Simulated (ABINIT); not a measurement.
# MgO (P6_3mc): G0W0 with ABINIT, start to end, part 2 of 3

How does a plane-wave GW calculation on MgO (P6_3mc) run from the first input to the gap?

ABINIT 10.8.3; LDA and many-body steps on it, plane waves. Known limits of the many-body steps: not at the basis limit; coarse k mesh.

So far. Step 2 (Ground state): The gap is direct, at Γ.

## (3) Bands along the symmetry lines

Level of this step: DFT, LDA, plane waves, norm-conserving pseudopotentials (ABINIT).

The cheap functional maps the bands first; the places of the edges decide which points the dearer methods must see.

Contents of run.abi:

```
acell 3*1.0 Angstrom
rprim 
  3.307786986490 0.000000000027 0.000000000000
  -1.653893493269 2.864627560595 0.000000000000
  0.000000000000 0.000000000000 4.982881670000
ntypat 2
znucl 12 8
natom 4
typat 1 1 2 2
xred 
  0.333333333333 0.666666666667 0.002159740000
  0.666666666667 0.333333333333 0.502159740000
  0.333333333333 0.666666666667 0.402440260000
  0.666666666667 0.333333333333 0.902440260000
pp_dirpath "pseudos"
pseudos "Mg.upf, O.upf"
ecut 38
iscf -2
irdden 1
kptopt 0
nkpt 75
kpt 
  0.00000000 0.00000000 0.00000000
  0.06250000 0.00000000 0.00000000
  0.12500000 0.00000000 0.00000000
  0.18750000 0.00000000 0.00000000
  0.25000000 0.00000000 0.00000000
  0.31250000 0.00000000 0.00000000
  0.37500000 0.00000000 0.00000000
  0.43750000 0.00000000 0.00000000
  0.50000000 0.00000000 0.00000000
  0.47916667 0.04166667 0.00000000
  0.45833333 0.08333333 0.00000000
  0.43750000 0.12500000 0.00000000
  0.41666666 0.16666666 0.00000000
  0.39583333 0.20833333 0.00000000
  0.37500000 0.25000000 0.00000000
  0.35416666 0.29166666 0.00000000
  0.33333333 0.33333333 0.00000000
  0.29166666 0.29166666 0.00000000
  0.25000000 0.25000000 0.00000000
  0.20833333 0.20833333 0.00000000
  0.16666666 0.16666666 0.00000000
  0.12500000 0.12500000 0.00000000
  0.08333333 0.08333333 0.00000000
  0.04166667 0.04166667 0.00000000
  0.00000000 0.00000000 0.00000000
  0.00000000 0.00000000 0.06250000
  0.00000000 0.00000000 0.12500000
  0.00000000 0.00000000 0.18750000
  0.00000000 0.00000000 0.25000000
  0.00000000 0.00000000 0.31250000
  0.00000000 0.00000000 0.37500000
  0.00000000 0.00000000 0.43750000
  0.00000000 0.00000000 0.50000000
  0.06250000 0.00000000 0.50000000
  0.12500000 0.00000000 0.50000000
  0.18750000 0.00000000 0.50000000
  0.25000000 0.00000000 0.50000000
  0.31250000 0.00000000 0.50000000
  0.37500000 0.00000000 0.50000000
  0.43750000 0.00000000 0.50000000
  0.50000000 0.00000000 0.50000000
  0.47916667 0.04166667 0.50000000
  0.45833333 0.08333333 0.50000000
  0.43750000 0.12500000 0.50000000
  0.41666666 0.16666666 0.50000000
  0.39583333 0.20833333 0.50000000
  0.37500000 0.25000000 0.50000000
  0.35416666 0.29166666 0.50000000
  0.33333333 0.33333333 0.50000000
  0.29166666 0.29166666 0.50000000
  0.25000000 0.25000000 0.50000000
  0.20833333 0.20833333 0.50000000
  0.16666666 0.16666666 0.50000000
  0.12500000 0.12500000 0.50000000
  0.08333333 0.08333333 0.50000000
  0.04166667 0.04166667 0.50000000
  0.00000000 0.00000000 0.50000000
  0.50000000 0.00000000 0.50000000
  0.50000000 0.00000000 0.43750000
  0.50000000 0.00000000 0.37500000
  0.50000000 0.00000000 0.31250000
  0.50000000 0.00000000 0.25000000
  0.50000000 0.00000000 0.18750000
  0.50000000 0.00000000 0.12500000
  0.50000000 0.00000000 0.06250000
  0.50000000 -0.00000000 0.00000000
  0.33333333 0.33333333 0.50000000
  0.33333333 0.33333333 0.43750000
  0.33333333 0.33333333 0.37500000
  0.33333333 0.33333333 0.31250000
  0.33333333 0.33333333 0.25000000
  0.33333333 0.33333333 0.18750000
  0.33333333 0.33333333 0.12500000
  0.33333333 0.33333333 0.06250000
  0.33333333 0.33333333 0.00000000
istwfk *1
nband 27
nbdbuf 6
tolwfr 1e-07
nstep 50
prtwf 0
prtvol 0
indata_prefix "in"
outdata_prefix "out"
tmpdata_prefix "tmp"
```

Started as:

```
$ OMP_NUM_THREADS=1 mpirun -n 4 abinit run.abi > log
```

Numbers of over 12 decimals in the logs are rounded to 6 here.

Output:

```text
.Version 10.8.3 of ABINIT. v10.8.2 released Aug 2026.

 Symmetries : space group P6_3 m c (#186); Bravais hP (primitive hexag.)
[... echo of the input left out ...]
== DATASET  1 ==================================================================
-   mpi_nproc: 4, omp_nthreads: 1 (-1 if OMP is not activated)

--- !DatasetInfo
iteration_state: {dtset: 1, }
dimensions: {natom: 4, nkpt: 75, mband: 27, nsppol: 1, nspinor: 1, nspden: 1, mpw: 3594, }
cutoff_energies: {ecut:  38.0, pawecutdg:  -1.0, }
electrons: {nelect:   3.20000000E+01, charge:   0.00000000E+00, occopt:   1.00000000E+00, tsmear:   1.00000000E-02, }

 Real(R)+Recip(G) space primitive vectors, cartesian coordinates (Bohr,Bohr^-1):
 R(1)=  6.2508115  0.0000000  0.0000000  G(1)=  0.1599792  0.0923641  0.0000000
 R(2)= -3.1254057  5.4133615  0.0000000  G(2)=  0.0000000  0.1847281  0.0000000
 R(3)=  0.0000000  0.0000000  9.4162817  G(3)=  0.0000000  0.0000000  0.1061990
 Unit cell volume ucvol=  3.1862722E+02 bohr^3
 Angles (23,13,12)=  9.00000000E+01  9.00000000E+01  1.20000000E+02 degrees

 getcut: wavevector=  0.0000  0.0000  0.0000  ngfft=  36  36  54
         ecut(hartree)=     38.000   => boxcut(ratio)=   2.06660

--- Pseudopotential description ------------------------------------------------
- Mg Generated using ONCVPSP code by D. R. Hamann
- 12.00000  10.00000  180309                  znucl, zion, pspdat
12 -1012 1 -1 1510                            pspcod,pspxc,lmax,lloc,mmax
     nproj     2     2     0
  pspatm : epsatm=    9.23542517
         --- l  ekb(1:nproj) -->
             0    2.239033   -0.828749
             1   -6.545315   -2.523783
 pspatm: atomic psp has been read  and splines computed

- O Generated using ONCVPSP code by D. R. Hamann
-  8.00000   6.00000  201201                  znucl, zion, pspdat
12 -1012 2 -1 926                             pspcod,pspxc,lmax,lloc,mmax
     nproj     2     2     1
  pspatm : epsatm=    6.27558587
         --- l  ekb(1:nproj) -->
             0    6.026028    0.816167
[...]
2   -1.033686
 pspatm: atomic psp has been read  and splines computed

--------------------------------------------------------------------------------

================================================================================
 prteigrs : about to open file out_EIG
 Non-SCF case, kpt    1 (  0.00000  0.00000  0.00000), residuals and eigenvalues=
  9.10E-08  7.87E-08  8.83E-09  3.23E-08  8.89E-09  5.60E-08  1.13E-08  3.69E-08
  7.84E-08  2.51E-08  1.11E-08  2.60E-08  4.35E-08  1.10E-08  4.75E-08  3.28E-08
  3.87E-08  3.53E-08  8.27E-08  1.74E-08  2.85E-08  5.73E-08  4.07E-08  6.02E-07
[...]
-2.5396E+00 -2.5394E+00 -1.3452E+00 -1.3434E+00 -1.3431E+00 -1.3431E+00
 -1.3427E+00 -1.3427E+00 -5.1235E-01 -4.8025E-01 -4.9235E-02  4.3958E-02
  4.3958E-02  5.6670E-02  5.6670E-02  7.3064E-02  1.9725E-01  3.7936E-01
[...]
Non-SCF case, kpt    3 (  0.12500  0.00000  0.00000), residuals and eigenvalues=
[...]
Non-SCF case, kpt   74 (  0.33333  0.33333  0.06250), residuals and eigenvalues=
[...]
Non-SCF case, kpt   75 (  0.33333  0.33333  0.00000), residuals and eigenvalues=
[...]
-4.8321E-05  2.4929E-02  2.7632E-02  2.7633E-02  3.7140E-01  3.7434E-01
  4.3915E-01  4.3915E-01  5.4861E-01  5.4861E-01  5.4944E-01  6.8507E-01
[...]
--- !ResultsGS
iteration_state: {dtset: 1, }
comment   : Summary of ground state results
lattice_vectors:
- [  6.2508115,   0.0000000,   0.0000000, ]
- [ -3.1254057,   5.4133615,   0.0000000, ]
- [  0.0000000,   0.0000000,   9.4162817, ]
lattice_lengths: [   6.25081,    6.25081,    9.41628, ]
lattice_angles: [ 90.000,  90.000, 120.000, ] # degrees, (23, 13, 12)
lattice_volume:   3.1862722E+02
convergence: {deltae:  0.000E+00, res2:  0.000E+00, residm:  9.971E-08, diffor:  0.000E+00, }
etotal    :  -1.51813250E+02
entropy   :   0.00000000E+00
fermie    :   7.30644150E-02
cartesian_stress_tensor: null
pressure_GPa: null
xred      :
- [  3.3333E-01,   6.6667E-01,   2.1597E-03, Mg]
- [  6.6667E-01,   3.3333E-01,   5.0216E-01, Mg]
- [  3.3333E-01,   6.6667E-01,   4.0244E-01,  O]
- [  6.6667E-01,   3.3333E-01,   9.0244E-01,  O]
cartesian_forces: null
force_length_stats: {min: null, max: null, mean: null, }

 Integrated electronic density in atomic spheres:
 ------------------------------------------------
 Atom  Sphere_radius  Integrated_density
[...]
================================================================================

 ----iterations are completed or convergence reached----

 Mean square residual over all n,k,spin=   39.725E-09; max=  99.706E-09
 reduced coordinates (array xred) for    4 atoms
[...]
cartesian coordinates (angstrom) at end:
    1     -1.6e-11     1.909752     0.010762
    2      1.653893     0.954876     2.502203
    3     -1.6e-11     1.909752     2.005312
    4      1.653893     0.954876     4.496753
 length scales=  1.889726125908  1.889726125908  1.889726125908 bohr
              =  1.000000000000  1.000000000000  1.000000000000 angstroms
 prteigrs : about to open file out_EIG
 Eigenvalues (hartree) for nkpt=  75  k points:
 kpt#   1, nband= 27, wtk=  1.00000, kpt=  0.0000  0.0000  0.0000 (reduced coord)
[...]
kpt#   2, nband= 27, wtk=  1.00000, kpt=  0.0625  0.0000  0.0000 (reduced coord)
[...]
kpt#   3, nband= 27, wtk=  1.00000, kpt=  0.1250  0.0000  0.0000 (reduced coord)
[...]
kpt#  74, nband= 27, wtk=  1.00000, kpt=  0.3333  0.3333  0.0625 (reduced coord)
[...]
0.68710    0.84129    0.90503
 kpt#  75, nband= 27, wtk=  1.00000, kpt=  0.3333  0.3333  0.0000 (reduced coord)
[...]
-0.47967   -0.47967   -0.03036   -0.00005   -0.00005    0.02493    0.02763    0.02763
   0.37140    0.37434    0.43915    0.43915    0.54861    0.54861    0.54944    0.68507
   0.68507    0.84708    0.90856

== END DATASET(S) ==============================================================
================================================================================

 -outvars: echo values of variables after computation  --------
            nband          27
             nkpt          75
          spgroup         186
 [... the other variables as echoed above ...]

 Calculation completed.
```

Wall time 21 s (4 MPI ranks of Arm Neoverse V1, shared host); peak memory 0.36 GiB.

This step gave:

```
gap                        : 3.379 eV
k of the valence top       : 0, 0, 0
k of the conduction bottom : 0, 0, 0
least direct gap           : 3.379 eV
```

The gap is 3.379 eV, as in the run before at this level.

The electronic bands at the labelled points (eV, zero at the top of the highest filled band):

```
    point  band 13  band 14  band 15  band 16  band 17  band 18  band 19  band 20
        Γ    -0.79    -0.45    -0.45     0.00     3.38     8.33    10.16    13.87
        M    -1.79    -1.33    -0.85    -0.52     7.60     7.93     9.06    10.56
        K    -1.99    -1.31    -1.24    -1.24     8.12     8.20     9.96     9.96
        Γ    -0.79    -0.45    -0.45     0.00     3.38     8.33    10.16    13.87
        A    -0.62    -0.62    -0.62    -0.62     5.87     5.87    12.99    12.99
        L    -0.95    -0.95    -0.73    -0.73     7.21     7.21    10.62    10.62
        H    -2.15    -2.15    -0.39    -0.39     8.31     8.31     9.75     9.75
        A    -0.62    -0.62    -0.62    -0.62     5.87     5.87    12.99    12.99
jump to L    -0.95    -0.95    -0.73    -0.73     7.21     7.21    10.62    10.62
        M    -1.79    -1.33    -0.85    -0.52     7.60     7.93     9.06    10.56
jump to H    -2.15    -2.15    -0.39    -0.39     8.31     8.31     9.75     9.75
        K    -1.99    -1.31    -1.24    -1.24     8.12     8.20     9.96     9.96
```

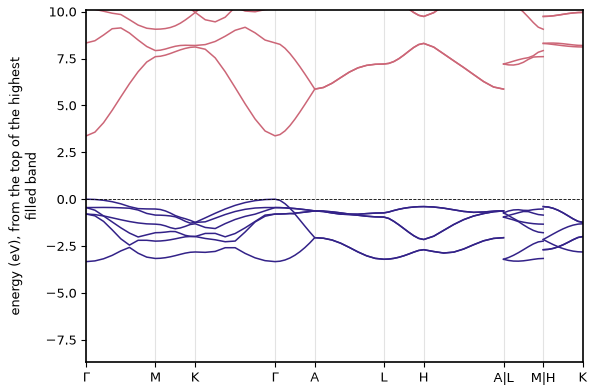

Electronic bands along the path; lines of filled and empty bands in two colours.

## (4) Empty states on the mesh, 3×3×2 mesh, 164 bands

The sums over transitions need many empty states on a uniform mesh; this step solves for them.

Contents of run.abi:

```
acell 3*1.0 Angstrom
rprim 
  3.307786986490 0.000000000027 0.000000000000
  -1.653893493269 2.864627560595 0.000000000000
  0.000000000000 0.000000000000 4.982881670000
ntypat 2
znucl 12 8
natom 4
typat 1 1 2 2
xred 
  0.333333333333 0.666666666667 0.002159740000
  0.666666666667 0.333333333333 0.502159740000
  0.333333333333 0.666666666667 0.402440260000
  0.666666666667 0.333333333333 0.902440260000
pp_dirpath "pseudos"
pseudos "Mg.upf, O.upf"
ecut 38
ngkpt 3 3 2
nshiftk 1
shiftk 0 0 0
kptopt 1
chksymbreak 0
irdden 1
istwfk *1
nband 164
prtvol 0
optdriver 6
gwr_task "HDIAGO"
paral_kgb 0
occopt 1
indata_prefix "in"
outdata_prefix "out"
tmpdata_prefix "tmp"
```

Output:

```text
[banner, memory and clock lines left out]
.Version 10.8.3 of ABINIT. v10.8.2 released Aug 2026.

 Symmetries : space group P6_3 m c (#186); Bravais hP (primitive hexag.)
[... echo of the input left out ...]
== DATASET  1 ==================================================================
-   mpi_nproc: 4, omp_nthreads: 1 (-1 if OMP is not activated)

--- !DatasetInfo
iteration_state: {dtset: 1, }
dimensions: {natom: 4, nkpt: 6, mband: 164, nsppol: 1, nspinor: 1, nspden: 1, mpw: 3588, }
cutoff_energies: {ecut:  38.0, pawecutdg:  -1.0, }
electrons: {nelect:   3.20000000E+01, charge:   0.00000000E+00, occopt:   1.00000000E+00, tsmear:   1.00000000E-02, }

.Using double precision arithmetic; gwpc =  8

- Reading GS density from: in_DEN

--- Pseudopotential description ------------------------------------------------
- Mg Generated using ONCVPSP code by D. R. Hamann
- 12.00000  10.00000  180309                  znucl, zion, pspdat
12 -1012 1 -1 1510                            pspcod,pspxc,lmax,lloc,mmax
     nproj     2     2     0
  pspatm : epsatm=    9.23542517
         --- l  ekb(1:nproj) -->
             0    2.239033   -0.828749
             1   -6.545315   -2.523783
 pspatm: atomic psp has been read  and splines computed

- O Generated using ONCVPSP code by D. R. Hamann
-  8.00000   6.00000  201201                  znucl, zion, pspdat
12 -1012 2 -1 926                             pspcod,pspxc,lmax,lloc,mmax
     nproj     2     2     1
  pspatm : epsatm=    6.27558587
         --- l  ekb(1:nproj) -->
             0    6.026028    0.816167
             1   -4.798959   -1.172522
             2   -1.033686
 pspatm: atomic psp has been read  and splines computed

   9.92704707E+02                                ecore*ucvol(ha*bohr**3)

 Total charge density [el/Bohr^3]
)     Maximum=    3.3707E+00  at reduced coord.    0.7222    0.3889    0.5185
)     Minimum=    3.4395E-03  at reduced coord.    0.0000    0.0000    0.1667
   Integrated=    3.2000E+01

 === KS gaps after direct diagonalization ===
 Direct band gap semiconductor
 Fundamental gap:     3.379 (eV)
   VBM:     1.988 (eV) at k: [ 0.0000E+00,  0.0000E+00,  0.0000E+00]
   CBM:     5.367 (eV) at k: [ 0.0000E+00,  0.0000E+00,  0.0000E+00]
 Direct gap:         3.379 (eV) at k: [ 0.0000E+00,  0.0000E+00,  0.0000E+00]

== END DATASET(S) ==============================================================

 -outvars: echo values of variables after computation  --------
           etotal      0.0000000000E+00
            nband         164
             nkpt           6
          spgroup         186
 [... the other variables as echoed above ...]

 Calculation completed.
```

It took 64 s on 4 MPI ranks; peak memory 3 GiB.

This step gave:

```
gap                                                           : 3.379 eV
k of the valence top                                          : 0, 0, 0
k of the conduction bottom                                    : 0, 0, 0
least direct gap                                              : 3.379 eV
k points computed                                             : 6
lowest point of the top converged band, above the valence top : 109.8416 eV
```

On this mesh the gap is 3.379 eV.

## (5) Screening, 3×3×2 mesh, 156 bands, screening to 225.9 eV

The RPA dielectric matrix is built and inverted for each q.

This step: RPA screening on LDA, plane waves, norm-conserving pseudopotentials.

Changes to run.abi since step 4:

```diff
@@ -22,10 +22,11 @@
 chksymbreak 0
-irdden 1
 istwfk *1
-nband 164
-prtvol 0
-optdriver 6
-gwr_task "HDIAGO"
-paral_kgb 0
 occopt 1
+irdwfk 1
+optdriver 3
+nband 156
+ecuteps 8.3
+inclvkb 2
+awtr 1
+symchi 1
 indata_prefix "in"
```

Output:

```text
.Version 10.8.3 of ABINIT. v10.8.2 released Aug 2026.

 Symmetries : space group P6_3 m c (#186); Bravais hP (primitive hexag.)
[... echo of the input left out ...]
== DATASET  1 ==================================================================
-   mpi_nproc: 4, omp_nthreads: 1 (-1 if OMP is not activated)

--- !DatasetInfo
iteration_state: {dtset: 1, }
dimensions: {natom: 4, nkpt: 6, mband: 156, nsppol: 1, nspinor: 1, nspden: 1, mpw: 3588, }
cutoff_energies: {ecut:  38.0, pawecutdg:  -1.0, }
electrons: {nelect:   3.20000000E+01, charge:   0.00000000E+00, occopt:   1.00000000E+00, tsmear:   1.00000000E-02, }

 SCREENING: Calculation of the susceptibility and dielectric matrices

 Based on a program developped by R.W. Godby, V. Olevano, G. Onida, and L. Reining.
 Incorporated in ABINIT by V. Olevano, G.-M. Rignanese, and M. Torrent.
.Using double precision arithmetic ; gwpc =  8

[... cell and pseudopotentials left out ...]
--------------------------------------------------------------------------------

 ==== K-mesh for the wavefunctions ====
 Number of points in the irreducible wedge :     6
[... list of points left out ...]
 Together with 12 symmetry operations and time-reversal symmetry
 yields    18 points in the full Brillouin Zone.

 ==== Q-mesh for the screening function ====
 Number of points in the irreducible wedge :     6
[... list of points left out ...]
 Together with 12 symmetry operations and time-reversal symmetry
 yields    18 points in the full Brillouin Zone.

 setmesh: FFT mesh size selected  =    24x   24x   40
          total number of points  =        23040

 vcoul_init : cutoff-mode = AUXILIARY_FUNCTION
 q-points for optical limit:   1
     1)      0.000010    0.000020    0.000030

- screening: taking advantage of time-reversal symmetry
- Maximum band index for partially occupied states nbvw = 16
- Remaining bands to be divided among processors   nbcw = 140
- Number of bands treated by each node ~35

 Number of electrons calculated from density =   32.0000; Expected =   32.0000
 average of density, n =  0.100431
 r_s =    1.3346
 omega_plasma =   30.5696 [eV]

 calculating chi0 at frequencies [eV] :
  1    0.000000E+00    0.000000E+00
  2    0.000000E+00    3.056956E+01

--------------------------------------------------------------------------------
  q-point number  1        q = ( 0.000000, 0.000000, 0.000000) [r.l.u.]
--------------------------------------------------------------------------------
[... chi0 elements left out ...]
 For q-point:  0.000010 0.000020 0.000030
  dielectric constant =   3.1609
  dielectric constant without local fields =   3.4173

  Average fulfillment of the sum rule on Im[epsilon] for q-point    1 :     65.87  [%]
[... wings left out ...]
  q-point number  2        q = ( 0.333333, 0.000000, 0.000000) [r.l.u.]
--------------------------------------------------------------------------------
[... chi0 elements left out ...]
  Average fulfillment of the sum rule on Im[epsilon] for q-point    2 :     70.59  [%]

 [... 4 further q-points ...]
```

It took 27 s on 4 MPI ranks; peak memory 0.78 GiB; 1.8 min of CPU time.

This step gave:

```
ε∞ with local fields, on this mesh, along the program's q direction : 3.161
the same without local fields                                       : 3.417
plasma frequency                                                    : 30.57 eV
plane waves in the screening matrix                                 : 367
```

Local fields lower ε∞ by 8 %. On a Γ-centred mesh this coarse the value itself is usually too large, while a short band sum pulls it down.

(Continued in part 3 of 3.)

[Paths, hosts, dates, memory and timing lines, banners, echoed tables and standing remarks are left out of the program output.]

[Logs are printed without paths, hosts, clocks, repeated set-up lines and the standing remarks that a program may print on its own settings, such as how far it seeks lower states.]

[Runs of the session that timed out or met a known fault of the program may be left out.]

[Hosts, paths, dates, database ids (printed as entryN), source tags and the programs' standing remarks are cut or masked in the printed files.]

[G0W0 gaps are taken among the corrected bands and points alone; a level outside them can change the order at an edge.]

[Where the unnamed code stands beside ABINIT at settings called matched, ABINIT's density can come from a denser mesh and the files from another edition; pairs whose starting gaps differed by over 0.03 eV were left out, so agreement reads better than it is.]
